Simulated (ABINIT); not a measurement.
## C: effective mass calculation (part 1 of 2)

The run: effective mass calculation of C (R-3m, 4 atoms in the cell). Method and program: Kohn-Sham DFT of a periodic cell, LDA, PseudoDojo NC SR LDA v0.4.1 standard, no spin polarisation (ABINIT 10.8.3).

The structure derives from a Materials Project entry.

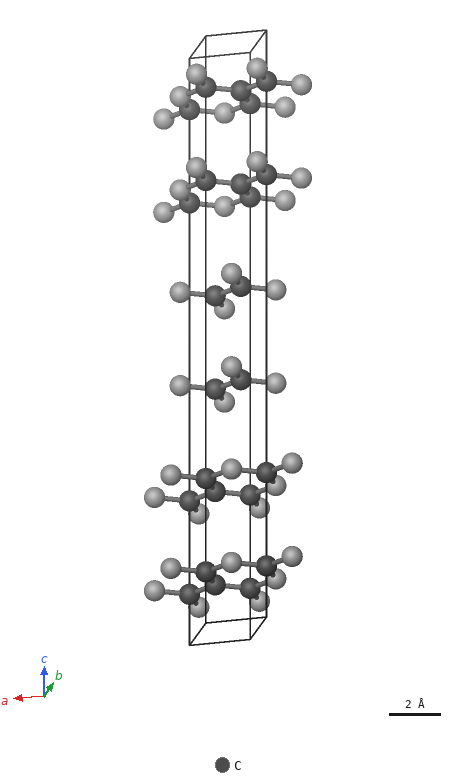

*The input geometry (ball-and-stick view of the cell 3 times as large as that of the calculation, set on its symmetry axes, seen at an oblique angle; neighbours outside the cell are drawn fainter). An atom can appear more than once, as a periodic image.*

## Input file
```
# Datasets
ndtset 3

# Pseudopotentials
pp_dirpath "./"
pseudos "C.upf"

# Structure
acell 3*1.0 Angstrom
rprim
     1.2331880975     0.7119814801     8.2826151019
    -1.2331880975     0.7119814801     8.2826151019
     0.0000000000    -1.4239629601     8.2826151019
ntypat 1
znucl 6
natom 4
typat 1 1 1 1
xred
   0.0871730800   0.0871730800   0.0871730800
   0.7538500600   0.7538500600   0.7538500600
   0.2461499400   0.2461499400   0.2461499400
   0.9128269200   0.9128269200   0.9128269200

# Plane-wave basis
ecut 31.0

# Exchange and correlation
ixc 7

# Bands and occupations
occopt 1

# SCF cycle
nstep 80
diemac 6.0

# Output
iomode 3
prteig 0
prtebands 0

# Dataset 1: ground state
kptopt1 1
ngkpt1 8 8 8
nshiftk1 1
shiftk1 0.0 0.0 0.0
nband1 8
tolvrs1 1.0e-14
prtden1 1
prtwf1 0

# Datasets 2 and 3: the band edges
kptopt2 0
nkpt2 1
kpt2
  -1/3 1/3 0.0
istwfk2 1*1
nband2 14
getden2 1
kptopt3 0
nkpt3 1
kpt3
  -1/3 1/3 0.0
istwfk3 1*1
nband3 14
getden3 1

# Dataset 2: bands at fixed density
iscf2 -2
nbdbuf2 2
tolwfr2 1.0e-20
nstep2 200

# Dataset 3: effective masses
iscf3 -3
getwfk3 2
rfelfd3 2
rfdir3 1 1 1
nqpt3 1
qpt3 0.0 0.0 0.0
tolwfr3 1.0e-20
nbdbuf3 2
nstep3 200
efmas3 1
efmas_bands3 8 9
efmas_calc_dirs3 1
efmas_n_dirs3 5
efmas_dirs3
  1 0 0
  0 1 0
  0 0 1
  1 1 0
  1 1 1
efmas_ntheta3 40
prtwf3 0
prtden3 0
prtpot3 0
```

Machine: 1 thread of Arm Neoverse V2, 24 GiB of memory available, shared host.

Launched with:
```bash
abinit run.abi > log 2>&1
```

## The program's output
```
.Version 10.8.3 of ABINIT
 DATASET    1 : space group R-3 m (#166); Bravais hR (rhombohedral)
================================================================================
 Values of the parameters that define the memory need for DATASET  1.
     intxc =       0    ionmov =       0      iscf =       7    lmnmax =       4
     lnmax =       4     mgfft =      80  mpssoang =       2    mqgrid =    3001
     natom =       4  nloc_mem =       1    nspden =       1   nspinor =       1
    nsppol =       1      nsym =      12    n1xccc =    2501    ntypat =       1
    occopt =       1   xclevel =       1
       mpw =        2456          nfft =      512000          nkpt =          65
================================================================================
================================================================================

 DATASET    2 : space group R-3 m (#166); Bravais hR (rhombohedral)
================================================================================
 Values of the parameters that define the memory need for DATASET  2.
     intxc =       0    ionmov =       0      iscf =      -2    lmnmax =       4
     lnmax =       4     mgfft =      80  mpssoang =       2    mqgrid =    3001
     natom =       4  nloc_mem =       1    nspden =       1   nspinor =       1
    nsppol =       1      nsym =      12    n1xccc =    2501    ntypat =       1
    occopt =       1   xclevel =       1
       mpw =        2434          nfft =      512000          nkpt =           1
================================================================================
================================================================================

 DATASET    3 : space group R-3 m (#166); Bravais hR (rhombohedral)
================================================================================
 Values of the parameters that define the memory need for DATASET  3 (RF).
     intxc =       0      iscf =      -3    lmnmax =       8     lnmax =       4
     mgfft =      80  mpssoang =       2    mqgrid =    3001     natom =       4
  nloc_mem =       1    nspden =       1   nspinor =       1    nsppol =       1
      nsym =      12    n1xccc =    2501    ntypat =       1    occopt =       1
   xclevel =       1
      nfft =      512000          nkpt =           1
================================================================================
================================================================================

--------------------------------------------------------------------------------
------------- Echo of variables that govern the present computation ------------
--------------------------------------------------------------------------------
 -outvars: echo values of preprocessed input variables --------
            acell      1.8897261259E+00  1.8897261259E+00  1.8897261259E+00 Bohr
              amu      1.20110000E+01
           diemac      6.00000000E+00
             ecut      3.10000000E+01 Hartree
           getden1          0
           getden2          1
           getden3          1
           getwfk1          0
           getwfk2          0
           getwfk3          2
             iscf1          7
             iscf2         -2
             iscf3         -3
              ixc           7
           jdtset        1    2    3
                       outvar_i_n : Printing only first  50 k-points.
           kptopt1          1
           kptopt2          0
           kptopt3          0
         kptrlatt        8    0    0      0    8    0      0    0    8
          kptrlen1     3.72862043E+01
          kptrlen2     3.00000000E+01
          kptrlen3     3.00000000E+01
            natom           4
            nband1          8
            nband2         14
            nband3         14
           nbdbuf1          0
           nbdbuf2          2
           nbdbuf3          2
           ndtset           3
            ngfft          80      80      80
             nkpt1         65
             nkpt2          1
             nkpt3          1
             nqpt1          0
             nqpt2          0
             nqpt3          1
            nstep1         80
            nstep2        200
            nstep3        200
             nsym          12
           ntypat           1
        optdriver1          0
        optdriver2          0
        optdriver3          1
           prtden1          1
           prtden2          1
           prtden3          0
        prtebands           0
           prteig           0
            prtwf1          0
            prtwf2          1
            prtwf3          0
           rfelfd1          0
           rfelfd2          0
           rfelfd3          2
            rprim      1.2331880975E+00  7.1198148010E-01  8.2826151019E+00
                      -1.2331880975E+00  7.1198148010E-01  8.2826151019E+00
                       0.0000000000E+00 -1.4239629601E+00  8.2826151019E+00
           shiftk1     0.00000000E+00  0.00000000E+00  0.00000000E+00
           shiftk2     5.00000000E-01  5.00000000E-01  5.00000000E-01
           shiftk3     5.00000000E-01  5.00000000E-01  5.00000000E-01
          spgroup         166
           tolvrs1     1.00000000E-14
           tolvrs2     0.00000000E+00
           tolvrs3     0.00000000E+00
           tolwfr1     0.00000000E+00
           tolwfr2     1.00000000E-20
           tolwfr3     1.00000000E-20
            typat      1  1  1  1
           useylm1          0
           useylm2          0
           useylm3          1
                       outvars : Printing only first  50 k-points.
           xangst      2.0461502392E-17  8.7173241316E-12  2.1660632067E+00
                      -2.6208538542E-17  7.5385025793E-11  1.8731549675E+01
                       6.0436384030E-17  2.4615034409E-11  6.1162956311E+00
                      -1.1101351554E-16  9.1282731530E-11  2.2681782099E+01
            xcart      3.8666635646E-17  1.6473355159E-11  4.0932662320E+00
                      -4.9526960004E-17  1.4245705274E-10  3.5397498799E+01
                       1.1420821386E-16  4.6515673612E-11  1.1558123648E+01
                      -2.0978514065E-16  1.7249936262E-10  4.2862356215E+01
             xred      8.7173080000E-02  8.7173080000E-02  8.7173080000E-02
                       7.5385006000E-01  7.5385006000E-01  7.5385006000E-01
                       2.4614994000E-01  2.4614994000E-01  2.4614994000E-01
                       9.1282692000E-01  9.1282692000E-01  9.1282692000E-01
            znucl        6.00000

================================================================================

 chkinp: Checking input parameters for consistency, jdtset=   1.

 chkinp: Checking input parameters for consistency, jdtset=   2.

 chkinp: Checking input parameters for consistency, jdtset=   3.

================================================================================
== DATASET  1 ==================================================================

--- !DatasetInfo
iteration_state: {dtset: 1, }
dimensions: {natom: 4, nkpt: 65, mband: 8, nsppol: 1, nspinor: 1, nspden: 1, mpw: 2456, }
cutoff_energies: {ecut:  31.0, pawecutdg:  -1.0, }
electrons: {nelect:   1.60000000E+01, charge:   0.00000000E+00, occopt:   1.00000000E+00, tsmear:   1.00000000E-02, }
meta: {optdriver: 0, ionmov: 0, optcell: 0, iscf: 7, paral_kgb: 0, }
...

 Exchange-correlation functional for the present dataset will be:
  LDA: Perdew-Wang 92 LSD fit to Ceperley-Alder data - ixc=7
  J.P.Perdew and Y.Wang, PRB 45, 13244 (1992)

 Real(R)+Recip(G) space primitive vectors, cartesian coordinates (Bohr,Bohr^-1):
 R(1)=  2.3303878  1.3454500 15.6518741  G(1)=  0.2145566  0.1238743  0.0212967
 R(2)= -2.3303878  1.3454500 15.6518741  G(2)= -0.2145566  0.1238743  0.0212967
 R(3)=  0.0000000 -2.6909000 15.6518741  G(3)=  0.0000000 -0.2477486  0.0212967
 Unit cell volume ucvol=  2.9445122E+02 bohr^3
 Angles (23,13,12)=  1.68756378E+01  1.68756378E+01  1.68756378E+01 degrees

 getcut: wavevector=  0.0000  0.0000  0.0000  ngfft=  80  80  80
         ecut(hartree)=     31.000   => boxcut(ratio)=   2.01057

--- Pseudopotential description ------------------------------------------------
- pspini: atom type   1  psp file is ./C.upf
   6.00000   4.00000  180309                  znucl, zion, pspdat
12 -1012 1 -1 1234                            pspcod,pspxc,lmax,lloc,mmax
     nproj     2     2

   2.78465922E+02                                ecore*ucvol(ha*bohr**3)
--------------------------------------------------------------------------------

================================================================================

--- !BeginCycle
iteration_state: {dtset: 1, }
solver: {iscf: 7, nstep: 80, nline: 4, wfoptalg: 0, }
tolerances: {tolvrs: 1.00E-14, }
...

     iter   Etot(hartree)      deltaE(h)  residm     vres2
 ETOT  1  -24.007468257452    -2.401E+01 3.471E-01 4.287E+03
 ETOT  2  -24.117584751371    -1.101E-01 2.211E-03 1.293E+02
 ETOT  3  -24.118006937365    -4.222E-04 7.273E-04 3.781E+01
 ETOT  4  -24.118508584389    -5.016E-04 2.356E-04 1.344E+01
 ETOT  5  -24.118993632174    -4.850E-04 4.184E-05 2.529E-01
 ETOT  6  -24.118996828060    -3.196E-06 3.481E-06 2.115E-02
 ETOT  7  -24.118997215580    -3.875E-07 6.411E-07 5.719E-04
 ETOT  8  -24.118997258980    -4.340E-08 9.552E-08 2.899E-04
 ETOT  9  -24.118997265972    -6.992E-09 2.373E-08 4.531E-06
 ETOT 10  -24.118997267036    -1.064E-09 3.029E-09 1.003E-06
 ETOT 11  -24.118997267200    -1.639E-10 8.501E-10 9.227E-08
 ETOT 12  -24.118997267231    -3.084E-11 1.022E-10 9.966E-09
 ETOT 13  -24.118997267236    -5.482E-12 2.514E-11 4.326E-08
 ETOT 14  -24.118997267238    -2.203E-12 4.312E-12 3.283E-09
 ETOT 15  -24.118997267238     6.430E-13 1.046E-12 1.139E-09
 ETOT 16  -24.118997267239    -1.226E-12 1.190E-13 3.835E-11
 ETOT 17  -24.118997267238     6.359E-13 4.270E-14 6.910E-12
 ETOT 18  -24.118997267238    -2.842E-13 5.970E-15 5.082E-12
 ETOT 19  -24.118997267237     1.286E-12 2.237E-15 2.846E-13
 ETOT 20  -24.118997267239    -2.078E-12 2.967E-16 2.689E-13
 ETOT 21  -24.118997267238     1.400E-12 1.025E-16 3.693E-14
 ETOT 22  -24.118997267238    -6.182E-13 1.554E-17 3.152E-15

 At SCF step   22       vres2   =  3.15E-15 < tolvrs=  1.00E-14 =>converged.

 Cartesian components of stress tensor (hartree/bohr^3)
  sigma(1 1)=  3.54318724E-04  sigma(3 2)= -1.43497190E-14
  sigma(2 2)=  3.54318724E-04  sigma(3 1)=  0.00000000E+00
  sigma(3 3)=  1.36519382E-04  sigma(2 1)=  0.00000000E+00

--- !ResultsGS
iteration_state: {dtset: 1, }
comment   : Summary of ground state results
lattice_vectors:
- [  2.3303878,   1.3454500,  15.6518741, ]
- [ -2.3303878,   1.3454500,  15.6518741, ]
- [  0.0000000,  -2.6909000,  15.6518741, ]
lattice_lengths: [  15.88150,   15.88150,   15.88150, ]
lattice_angles: [ 16.876,  16.876,  16.876, ] # degrees, (23, 13, 12)
lattice_volume:   2.9445122E+02
convergence: {deltae: -6.182E-13, res2:  3.152E-15, residm:  1.554E-17, diffor: null, }
etotal    :  -2.41189973E+01
entropy   :   0.00000000E+00
fermie    :   7.89720532E-02
cartesian_stress_tensor: # hartree/bohr^3
- [  3.54318724E-04,   0.00000000E+00,   0.00000000E+00, ]
- [  0.00000000E+00,   3.54318724E-04,  -1.43497190E-14, ]
- [  0.00000000E+00,  -1.43497190E-14,   1.36519382E-04, ]
pressure_GPa:  -8.2885E+00
xred      :
- [  8.7173E-02,   8.7173E-02,   8.7173E-02,  C]
- [  7.5385E-01,   7.5385E-01,   7.5385E-01,  C]
- [  2.4615E-01,   2.4615E-01,   2.4615E-01,  C]
- [  9.1283E-01,   9.1283E-01,   9.1283E-01,  C]
cartesian_forces: # hartree/bohr
- [ -7.90040727E-20,  -4.71889006E-20,   8.95348448E-05, ]
- [  5.52242893E-20,   1.88735318E-20,  -7.73885492E-05, ]
- [  1.84053043E-20,   3.48483788E-20,   7.73885492E-05, ]
- [  5.37447912E-21,  -6.53300998E-21,  -8.95348448E-05, ]
force_length_stats: {min:   7.73885492E-05, max:   8.95348448E-05, mean:   8.34616970E-05, }
...

 Integrated electronic density in atomic spheres:
 ------------------------------------------------
 Atom  Sphere_radius  Integrated_density
    1        2.00000          4.76178733
    2        2.00000          4.76774473
    3        2.00000          4.76774473
    4        2.00000          4.76178733
================================================================================

 ----iterations are completed or convergence reached----

 Mean square residual over all n,k,spin=   31.171E-21; max=  15.540E-18
 reduced coordinates (array xred) for    4 atoms
       0.087173080000      0.087173080000      0.087173080000
       0.753850060000      0.753850060000      0.753850060000
       0.246149940000      0.246149940000      0.246149940000
       0.912826920000      0.912826920000      0.912826920000
 rms dE/dt=  1.3098E-03; max dE/dt=  1.4014E-03; dE/dt below (all hartree)
    1      -0.001401388122     -0.001401388122     -0.001401388122
    2       0.001211275833      0.001211275833      0.001211275833
    3      -0.001211275833     -0.001211275833     -0.001211275833
    4       0.001401388122      0.001401388122      0.001401388122

 cartesian coordinates (angstrom) at end:
    1      0.00000000000000     0.00000000000872     2.16606320666141
    2     -0.00000000000000     0.00000000007539    18.73154967457266
    3      0.00000000000000     0.00000000002462     6.11629563112734
    4     -0.00000000000000     0.00000000009128    22.68178209903859

 cartesian forces (hartree/bohr) at end:
    1     -0.00000000000000    -0.00000000000000     0.00008953484476
    2      0.00000000000000     0.00000000000000    -0.00007738854922
    3      0.00000000000000     0.00000000000000     0.00007738854922
    4      0.00000000000000    -0.00000000000000    -0.00008953484476
 frms,max,avg= 4.8314035E-05 8.9534845E-05   0.000E+00  0.000E+00  0.000E+00 h/b

 cartesian forces (eV/Angstrom) at end:
    1     -0.00000000000000    -0.00000000000000     0.00460406683198
    2      0.00000000000000     0.00000000000000    -0.00397947920262
    3      0.00000000000000     0.00000000000000     0.00397947920262
    4      0.00000000000000    -0.00000000000000    -0.00460406683198
 frms,max,avg= 2.4844076E-03 4.6040668E-03   0.000E+00  0.000E+00  0.000E+00 e/A
 length scales=  1.889726125908  1.889726125908  1.889726125908 bohr
              =  1.000000000000  1.000000000000  1.000000000000 angstroms
 Fermi (or HOMO) energy (hartree) =   0.07897   Average Vxc (hartree)=  -0.34807
 Eigenvalues (hartree) for nkpt=  65  k points:
 kpt#   1, nband=  8, wtk=  0.00195, kpt=  0.0000  0.0000  0.0000 (reduced coord)
  -0.60029   -0.59817   -0.18232   -0.15839   -0.00045   -0.00045   -0.00045   -0.00045
 prteigrs : prtvol=0 or 1, do not print more k-points.

--- !EnergyTerms
iteration_state     : {dtset: 1, }
comment             : Components of total free energy in Hartree
kinetic             :  1.68450780486652E+01
hartree             :  1.08850424612803E+01
xc                  : -8.53358755986997E+00
Ewald energy        : -1.14586071027669E+01
psp_core            :  9.45711568117370E-01
local_psp           : -3.15187533683004E+01
non_local_psp       : -1.28388131436408E+00
total_energy        : -2.41189972672385E+01
total_energy_eV     : -6.56311350504587E+02
band_energy         : -3.56424248522250E+00
...

 Cartesian components of stress tensor (hartree/bohr^3)
  sigma(1 1)=  3.54318724E-04  sigma(3 2)= -1.43497190E-14
  sigma(2 2)=  3.54318724E-04  sigma(3 1)=  0.00000000E+00
  sigma(3 3)=  1.36519382E-04  sigma(2 1)=  0.00000000E+00
```

Timing: the ABINIT run behind this (4 atoms in its input) needed 7 min of wall time on one thread of Arm Neoverse V2. The machine was shared with other jobs, which can slow a run.
